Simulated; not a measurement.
# Lattice vibrations of CaMn₂As₂ along high-symmetry lines

CaMn₂As₂, trigonal, space group P3̄m1 (No. 164), with a = 4.045 Å and c = 6.856 Å. The phonons were computed with PBEsol from force constants that density-functional perturbation theory gave on 3 × 3 × 2 wavevectors (a plane-wave cutoff of 420 eV and 12 × 12 × 6 k-points), at the computed lattice constants. The density of states is smoothed a little.

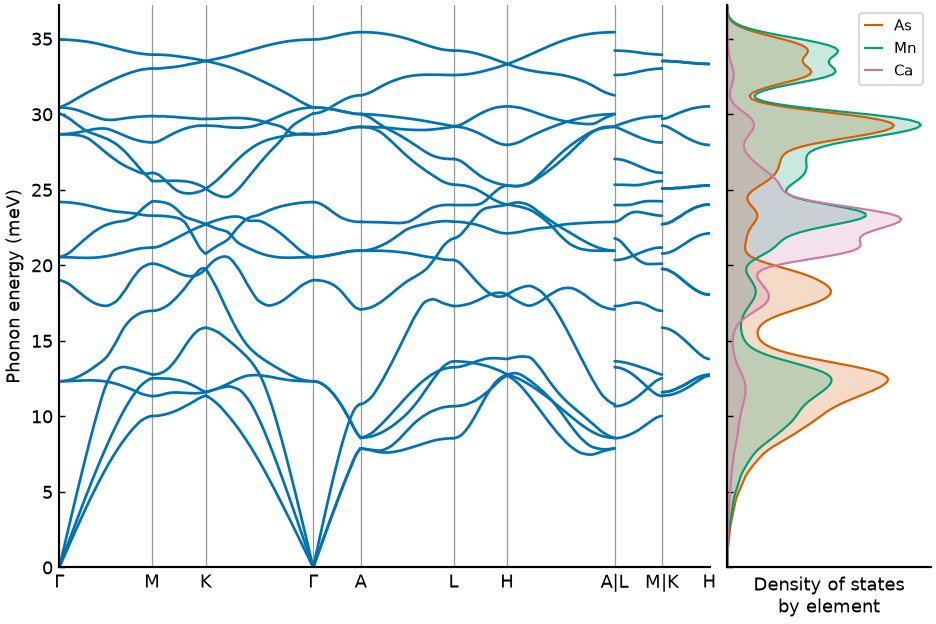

15 branches are drawn, three for each of the five atoms of the primitive cell. Next to Γ, towards M, the slopes of the three acoustic branches are 2.4, 2.8 and 4.4 km/s; these are the speeds of sound in that direction. Along Γ–A, for example, the two lowest branches coincide: they are the transverse acoustic pair, which reaches 7.9 meV at A. At 300 K the thermal energy kT corresponds to 25.9 meV; the harmonic heat capacity then reaches 94 % of the classical 3R per mole of atoms. The zero-point energy comes to 32 meV per atom.

The run is spin-polarised and antiferromagnetic; other magnetic orders weren't compared here.

Run time: 34 s on 1 × NVIDIA GB200 (shared by up to 2 runs) with 16 threads of Arm Neoverse V2, shared host (DFPT phonons, PBEsol, spin-polarised, CaMn2As2, 5 atoms, k-mesh 12×12×6, cutoff 420 eV, q-mesh 3×3×2).
